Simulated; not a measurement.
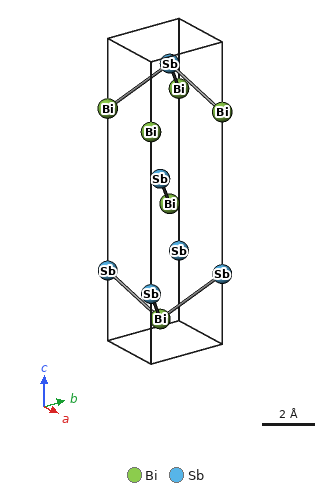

The starting structure (ball-and-stick view of the cell 3 times as large as that of the calculation, set on its symmetry axes, seen slightly off an axis).

## Geometry relaxation of BiSb (part 1 of 2)

System: BiSb (R3m, 2 atoms in the cell).
Method: DFT PBE, scalar-relativistic, plane waves, PAW, no spin polarisation.

The structure derives from a Materials Project entry.

What the program printed
```
Engine: dft, x86_64-unknown-linux-gnu
Pseudopotentials: kind: paw
Pseudopotential: Bi, paw, valence charge 15, recommended cutoff 420 eV (normal), Bi.paw
Pseudopotential: Sb, paw, valence charge 15, recommended cutoff 420 eV (normal), Sb.paw
Functional definition: PBE
  parameter kappa = 0.804
  parameter beta = 0.06672455060314922
  exchange = pbe_x(kappa = kappa, mu = beta*pi^2/3)
  correlation = pbe_c(beta = beta)
Crystal: 2 atoms, lattice volume = 68.251 Å³
Basis set: ecut = 420 eV, 1321 PW (Γ), exchange–correlation on 64×64×64 points (8 copies of the dense FFT grid, shifted against one another)
Bands: 19, of which v1, the nominal top of the filled ones, is band 15 counted from 1 (14 counted from 0)
Symmetry: 6 space group operations
Space group: R3m (ITA 160), of the structure as read, at distance tolerance 4.1e-5 Å
k-points: 116 of 1000 (time reversal used)
Non-local potential: Bi, projectors of the file, l = 0: 2, l = 1: 2, l = 2: 2, l = 3: 2
Non-local potential: Sb, projectors of the file, l = 0: 2, l = 1: 2, l = 2: 2, l = 3: 2
PAW form: soft (Blöchl's): semilocal exchange-correlation on the pseudo side does not see the compensation charge
PAW one-centre angular grid: Bi, 590 points (default); XC on 64 Gauss nodes
PAW one-centre angular grid: Sb, 590 points (default); XC on 64 Gauss nodes
Initial density: superposition of atomic densities (neutral atoms: chi_scale 0, normalization atom), corrected by the library's trained network
Initial wavefunctions: pseudopotential atomic-orbital guess
Functional: x = pbe(κ = 0.804, μ = 0.2195149727645171), c = pbe(β = 0.06672455060314922)
SCF iter   1: F=—  HF=-18881.054408 eV  |F-HF|=—  |Δ(HF+E_count)|=         —  Δρ=1.48e-3  dr2=1.79e-3  ethr=1.77e-3  ⟨swp⟩=6.4  Hψ=11518  notcnv=0
preconditioner: auto → none  [insulator: Δε(μ)=0.067 eV  Ē_g=8.615 eV  σ=0.050 eV  W_gap=0.64  n_scr=14 (ndim 8)  ℏωp=14.2 eV  f_vac=0.005  D(μ)=0.14/eV (n_scr^D=0)  ε∞_Penn≈3.7]
SCF iter   2: F=—  HF=-18881.052427 eV  |F-HF|=—  |Δ(HF+E_count)|=   1.98e-3  Δρ=7.17e-4  dr2=2.77e-4  ethr=5.96e-6  ⟨swp⟩=2.4  Hψ=4978  notcnv=0
SCF iter   3: F=—  HF=-18881.052461 eV  |F-HF|=—  |Δ(HF+E_count)|=   3.36e-5  Δρ=3.36e-4  dr2=4.98e-5  ethr=9.24e-7  ⟨swp⟩=2.6  Hψ=3664  notcnv=0
SCF iter   4: F=—  HF=-18881.052499 eV  |F-HF|=—  |Δ(HF+E_count)|=   3.79e-5  Δρ=1.05e-4  dr2=5.50e-6  ethr=1.66e-7  ⟨swp⟩=2.2  Hψ=2976  notcnv=0
SCF iter   5: F=—  HF=-18881.052502 eV  |F-HF|=—  |Δ(HF+E_count)|=   3.27e-6  Δρ=2.88e-5  dr2=4.68e-7  ethr=1.83e-8  ⟨swp⟩=3.0  Hψ=3945  notcnv=0
SCF iter   6: F=-18881.052502 eV  HF=-18881.052502 eV  |F-HF|=6.05e-9  |Δ(HF+E_count)|=   1.14e-7  Δρ=3.87e-6  dr2=1.02e-8  ethr=3.33e-10  ⟨swp⟩=6.8  Hψ=11723  notcnv=0
SCF 1 converged in 6 iterations: F = -18881.052502 eV  dr2 = 1.02e-8
  greatest PAW one-centre occupation: 0.996 electrons in one spin orbital (limit 2), on the Sb atom at site 1 (counted from 0), in its partial waves of l = 2
relax step   1: F+E_penalty+E_count = -18881.05250217 eV  Δ(F+E_penalty+E_count) = +0.000e0 eV  max|allowed force component| = 1.444e-1 eV/Å  Δτ_max = 0.0000 Å  P = +0.831 GPa  Ω = 68.251 Å³  (6 SCF iters, dr2 threshold 1.00e-7 eV, accepted)
Crystal: 2 atoms, lattice volume = 69.776 Å³
Basis set: ecut = 420 eV, 1351 PW (Γ), exchange–correlation on 64×64×64 points (8 copies of the dense FFT grid, shifted against one another)
Initial density: handed on by an earlier stage of this run
Initial wavefunctions: those handed on with the density
iter 1 solved again at ethr=2.74e-6 eV; its pass at ethr=3.10e-3 eV (dr2=8.22e-4 eV) is discarded
SCF iter   1: F=—  HF=-18881.053694 eV  |F-HF|=—  |Δ(HF+E_count)|=         —  Δρ=9.79e-4  dr2=7.23e-4  ethr=2.74e-6  ⟨swp⟩=2.6  Hψ=15270  notcnv=0
preconditioner: auto → none  [insulator: Δε(μ)=0.074 eV  Ē_g=8.487 eV  σ=0.050 eV  W_gap=0.68  n_scr=14 (ndim 8)  ℏωp=14.1 eV  f_vac=0.007  D(μ)=0.13/eV (n_scr^D=0)  ε∞_Penn≈3.7]
SCF iter   2: F=—  HF=-18881.053585 eV  |F-HF|=—  |Δ(HF+E_count)|=   1.08e-4  Δρ=4.77e-4  dr2=1.19e-4  ethr=2.41e-6  ⟨swp⟩=2.4  Hψ=3378  notcnv=0
SCF iter   3: F=—  HF=-18881.053600 eV  |F-HF|=—  |Δ(HF+E_count)|=   1.49e-5  Δρ=1.15e-4  dr2=1.34e-5  ethr=3.98e-7  ⟨swp⟩=3.0  Hψ=4046  notcnv=0
SCF iter   4: F=—  HF=-18881.053598 eV  |F-HF|=—  |Δ(HF+E_count)|=   2.40e-6  Δρ=2.63e-5  dr2=2.90e-7  ethr=4.45e-8  ⟨swp⟩=2.1  Hψ=3519  notcnv=0
iter 5 did not close the SCF: its close was put off for the readings that it lacked (scf_convergence_deferred on its scf_iter line)
SCF iter   5: F=-18881.053598 eV  HF=-18881.053598 eV  |F-HF|=1.05e-8  |Δ(HF+E_count)|=   1.26e-7  Δρ=7.69e-6  dr2=2.11e-8  ethr=9.67e-10  ⟨swp⟩=3.0  Hψ=3925  notcnv=0
SCF iter   6: F=-18881.053598 eV  HF=-18881.053598 eV  |F-HF|=1.27e-10  |Δ(HF+E_count)|=   1.39e-8  Δρ=1.05e-6  dr2=6.82e-10  ethr=7.02e-11  ⟨swp⟩=2.8  Hψ=8496  notcnv=0
SCF 2 converged in 6 iterations: F = -18881.053598 eV  dr2 = 6.82e-10
relax step   2: F+E_penalty+E_count = -18881.05359800 eV  Δ(F+E_penalty+E_count) = -1.096e-3 eV  max|allowed force component| = 1.229e-1 eV/Å  Δτ_max = 0.0190 Å  P = -0.659 GPa  Ω = 69.776 Å³  energy of the carried Pulay correction = -2.795e-4 eV  (6 SCF iters, dr2 threshold 2.00e-7 eV, accepted)
Crystal: 2 atoms, lattice volume = 69.161 Å³
iter 1 solved again at ethr=7.31e-7 eV; its pass at ethr=3.10e-3 eV (dr2=2.19e-4 eV) is discarded
SCF iter   1: F=—  HF=-18881.056454 eV  |F-HF|=—  |Δ(HF+E_count)|=         —  Δρ=4.43e-4  dr2=1.56e-4  ethr=7.31e-7  ⟨swp⟩=3.0  Hψ=14814  notcnv=0
preconditioner: auto → none  [insulator: Δε(μ)=0.086 eV  Ē_g=8.542 eV  σ=0.050 eV  W_gap=0.76  n_scr=14 (ndim 8)  ℏωp=14.1 eV  f_vac=0.005  D(μ)=0.10/eV (n_scr^D=0)  ε∞_Penn≈3.7]
SCF iter   2: F=—  HF=-18881.056430 eV  |F-HF|=—  |Δ(HF+E_count)|=   2.39e-5  Δρ=2.20e-4  dr2=2.30e-5  ethr=5.21e-7  ⟨swp⟩=3.0  Hψ=3360  notcnv=0
SCF iter   3: F=—  HF=-18881.056430 eV  |F-HF|=—  |Δ(HF+E_count)|=   3.25e-7  Δρ=5.61e-5  dr2=2.86e-6  ethr=7.67e-8  ⟨swp⟩=2.1  Hψ=3958  notcnv=0
iter 4 did not close the SCF: its close was put off for the readings that it lacked (scf_convergence_deferred on its scf_iter line)
SCF iter   4: F=-18881.056429 eV  HF=-18881.056429 eV  |F-HF|=1.67e-8  |Δ(HF+E_count)|=   3.51e-7  Δρ=1.19e-5  dr2=6.22e-8  ethr=9.53e-9  ⟨swp⟩=2.5  Hψ=3580  notcnv=0
iter 5 did not close the SCF: its close was put off for the readings that it lacked (scf_convergence_deferred on its scf_iter line)
SCF iter   5: F=-18881.056429 eV  HF=-18881.056429 eV  |F-HF|=8.55e-10  |Δ(HF+E_count)|=   2.74e-8  Δρ=2.93e-6  dr2=3.47e-9  ethr=2.07e-10  ⟨swp⟩=2.1  Hψ=2800  notcnv=0
SCF iter   6: F=-18881.056429 eV  HF=-18881.056429 eV  |F-HF|=3.64e-11  |Δ(HF+E_count)|=   1.64e-9  Δρ=5.55e-7  dr2=1.26e-10  ethr=1.16e-11  ⟨swp⟩=1.9  Hψ=6655  notcnv=0
SCF 3 converged in 6 iterations: F = -18881.056429 eV  dr2 = 1.26e-10
relax step   3: F+E_penalty+E_count = -18881.05642944 eV  Δ(F+E_penalty+E_count) = -2.831e-3 eV  max|allowed force component| = 7.546e-3 eV/Å  Δτ_max = 0.0095 Å  P = -0.086 GPa  Ω = 69.161 Å³  energy of the carried Pulay correction = -1.676e-4 eV  (6 SCF iters, dr2 threshold 2.00e-7 eV, accepted)
Crystal: 2 atoms, lattice volume = 68.933 Å³
iter 1 solved again at ethr=3.98e-8 eV; its pass at ethr=3.10e-3 eV (dr2=1.19e-5 eV) is discarded
SCF iter   1: F=—  HF=-18881.056565 eV  |F-HF|=—  |Δ(HF+E_count)|=         —  Δρ=8.21e-5  dr2=3.57e-6  ethr=3.98e-8  ⟨swp⟩=3.0  Hψ=13968  notcnv=0
preconditioner: auto → none  [insulator: Δε(μ)=0.087 eV  Ē_g=8.553 eV  σ=0.050 eV  W_gap=0.77  n_scr=14 (ndim 8)  ℏωp=14.1 eV  f_vac=0.005  D(μ)=0.10/eV (n_scr^D=0)  ε∞_Penn≈3.7]
SCF iter   2: F=—  HF=-18881.056564 eV  |F-HF|=—  |Δ(HF+E_count)|=   5.21e-7  Δρ=3.96e-5  dr2=6.86e-7  ethr=1.19e-8  ⟨swp⟩=2.8  Hψ=4082  notcnv=0
SCF iter   3: F=—  HF=-18881.056564 eV  |F-HF|=—  |Δ(HF+E_count)|=   1.55e-7  Δρ=1.16e-5  dr2=1.03e-7  ethr=2.29e-9  ⟨swp⟩=2.2  Hψ=2785  notcnv=0
iter 4 did not close the SCF: its close was put off for the readings that it lacked (scf_convergence_deferred on its scf_iter line)
SCF iter   4: F=-18881.056564 eV  HF=-18881.056564 eV  |F-HF|=8.33e-10  |Δ(HF+E_count)|=   3.59e-9  Δρ=1.53e-6  dr2=1.28e-9  ethr=3.43e-10  ⟨swp⟩=2.0  Hψ=3633  notcnv=0
iter 5 did not close the SCF: its close was put off for the readings that it lacked (scf_convergence_deferred on its scf_iter line)
SCF iter   5: F=-18881.056564 eV  HF=-18881.056564 eV  |F-HF|=1.53e-10  |Δ(HF+E_count)|=  9.71e-10  Δρ=4.67e-7  dr2=9.78e-11  ethr=4.26e-12  ⟨swp⟩=2.0  Hψ=3683  notcnv=0
SCF iter   6: F=-18881.056564 eV  HF=-18881.056564 eV  |F-HF|=3.64e-12  |Δ(HF+E_count)|=  1.75e-10  Δρ=8.55e-8  dr2=2.48e-12  ethr=1.00e-12  ⟨swp⟩=1.0  Hψ=5459  notcnv=0
SCF 4 converged in 6 iterations: F = -18881.056564 eV  dr2 = 2.48e-12
relax step   4: F+E_penalty+E_count = -18881.05656437 eV  Δ(F+E_penalty+E_count) = -1.349e-4 eV  max|allowed force component| = 4.935e-3 eV/Å  Δτ_max = 0.0022 Å  P = +0.014 GPa  Ω = 68.933 Å³  energy of the carried Pulay correction = -1.259e-4 eV  (6 SCF iters, dr2 threshold 4.01e-8 eV, accepted)
Crystal: 2 atoms, lattice volume = 68.864 Å³
iter 1 solved again at ethr=2.99e-8 eV; its pass at ethr=3.10e-3 eV (dr2=8.96e-6 eV) is discarded
SCF iter   1: F=—  HF=-18881.056633 eV  |F-HF|=—  |Δ(HF+E_count)|=         —  Δρ=7.38e-5  dr2=3.20e-6  ethr=2.99e-8  ⟨swp⟩=3.0  Hψ=14146  notcnv=0
preconditioner: auto → none  [insulator: Δε(μ)=0.092 eV  Ē_g=8.556 eV  σ=0.050 eV  W_gap=0.80  n_scr=14 (ndim 8)  ℏωp=14.2 eV  f_vac=0.005  D(μ)=0.09/eV (n_scr^D=0)  ε∞_Penn≈3.7]
SCF iter   2: F=—  HF=-18881.056635 eV  |F-HF|=—  |Δ(HF+E_count)|=   2.16e-6  Δρ=3.60e-5  dr2=5.96e-7  ethr=1.07e-8  ⟨swp⟩=2.0  Hψ=3144  notcnv=0
SCF iter   3: F=—  HF=-18881.056635 eV  |F-HF|=—  |Δ(HF+E_count)|=   9.23e-8  Δρ=5.22e-6  dr2=1.27e-8  ethr=1.99e-9  ⟨swp⟩=2.5  Hψ=2924  notcnv=0
iter 4 did not close the SCF: its close was put off for the readings that it lacked (scf_convergence_deferred on its scf_iter line)
SCF iter   4: F=-18881.056635 eV  HF=-18881.056635 eV  |F-HF|=3.64e-11  |Δ(HF+E_count)|=   2.70e-9  Δρ=1.23e-6  dr2=7.36e-10  ethr=4.22e-11  ⟨swp⟩=2.0  Hψ=3712  notcnv=0
iter 5 did not close the SCF: its close was put off for the readings that it lacked (scf_convergence_deferred on its scf_iter line)
SCF iter   5: F=-18881.056635 eV  HF=-18881.056635 eV  |F-HF|=6.55e-11  |Δ(HF+E_count)|=  3.49e-10  Δρ=3.33e-7  dr2=1.11e-10  ethr=2.45e-12  ⟨swp⟩=2.0  Hψ=3945  notcnv=0
SCF iter   6: F=-18881.056635 eV  HF=-18881.056635 eV  |F-HF|=1.46e-11  |Δ(HF+E_count)|=  2.18e-11  Δρ=8.49e-8  dr2=2.27e-12  ethr=1.00e-12  ⟨swp⟩=1.9  Hψ=6903  notcnv=0
SCF 5 converged in 6 iterations: F = -18881.056635 eV  dr2 = 2.27e-12
relax step   5: F+E_penalty+E_count = -18881.05663493 eV  Δ(F+E_penalty+E_count) = -7.056e-5 eV  max|allowed force component| = 4.120e-3 eV/Å  Δτ_max = 0.0012 Å  P = +0.019 GPa  Ω = 68.864 Å³  energy of the carried Pulay correction = -1.132e-4 eV  (6 SCF iters, dr2 threshold 7.17e-9 eV, accepted)
Initial wavefunctions: pseudopotential atomic-orbital guess (no wavefunctions were taken with the density)
iter 1 solved again at ethr=3.50e-7 eV; its pass at ethr=3.10e-3 eV (dr2=1.05e-4 eV) is discarded
SCF iter   1: F=—  HF=-18881.056741 eV  |F-HF|=—  |Δ(HF+E_count)|=         —  Δρ=3.24e-5  dr2=3.54e-8  ethr=3.50e-7  ⟨swp⟩=3.9  Hψ=17894  notcnv=0
eigensolver tolerance schedule: the retry pair's looser diagonalisation over-reported the residual by 2964.87 of it (diagonalisation noise at 0.50 of the residual, at the tolerance the schedule requests for it); recorded, not acted on — ethr = c·dr2/N_el stays at c = 1.0e-1
preconditioner: auto → none  [insulator: Δε(μ)=0.092 eV  Ē_g=8.556 eV  σ=0.050 eV  W_gap=0.79  n_scr=14 (ndim 8)  ℏωp=14.2 eV  f_vac=0.005  D(μ)=0.09/eV (n_scr^D=0)  ε∞_Penn≈3.7]
SCF iter   2: F=—  HF=-18881.056741 eV  |F-HF|=—  |Δ(HF+E_count)|=   2.17e-7  Δρ=1.60e-5  dr2=8.25e-9  ethr=1.18e-10  ⟨swp⟩=3.2  Hψ=5491  notcnv=0
SCF iter   3: F=—  HF=-18881.056744 eV  |F-HF|=—  |Δ(HF+E_count)|=   2.64e-6  Δρ=4.98e-6  dr2=7.85e-10  ethr=2.75e-11  ⟨swp⟩=2.0  Hψ=3944  notcnv=0
SCF iter   4: F=—  HF=-18881.056744 eV  |F-HF|=—  |Δ(HF+E_count)|=   2.80e-7  Δρ=4.31e-7  dr2=5.38e-11  ethr=2.62e-12  ⟨swp⟩=3.0  Hψ=3993  notcnv=0
iter 5 did not close the SCF: its close was put off for the readings that it lacked (scf_convergence_deferred on its scf_iter line)
SCF iter   5: F=-18881.056744 eV  HF=-18881.056744 eV  |F-HF|=0.00e0  |Δ(HF+E_count)|=   1.14e-9  Δρ=6.63e-8  dr2=4.09e-12  ethr=1.00e-12  ⟨swp⟩=2.0  Hψ=3944  notcnv=0
SCF iter   6: F=-18881.056744 eV  HF=-18881.056744 eV  |F-HF|=0.00e0  |Δ(HF+E_count)|=  7.28e-12  Δρ=1.62e-8  dr2=9.86e-14  ethr=1.00e-12  ⟨swp⟩=5.0  Hψ=10066  notcnv=0
SCF 6 converged in 6 iterations: F = -18881.056744 eV  dr2 = 9.86e-14
relax step   6: F+E_penalty+E_count = -18881.05674392 eV  Δ(F+E_penalty+E_count) = -1.090e-4 eV  max|allowed force component| = 4.112e-3 eV/Å  Δτ_max = 0.0000 Å  P = +0.018 GPa  Ω = 68.864 Å³  stress off target by 3.33e-2 GPa  SCF on the basis re-selected at this cell (its energy is not comparable with the rows above)  (6 SCF iters)
```

Timing: the PBE cell relaxation behind this (2 atoms in its input) needed 30 s of wall time on 8 threads of Intel Xeon at 2.5 GHz (Skylake/Cascade Lake), with a peak memory of 0.63 GiB. Command: `dft run input.yaml --threads 8 --pin off --max-ram 15360MiB --backend cpu --events-out ev --progress --plain --runs-dir out`. The host was shared with other jobs. The program was a development build.
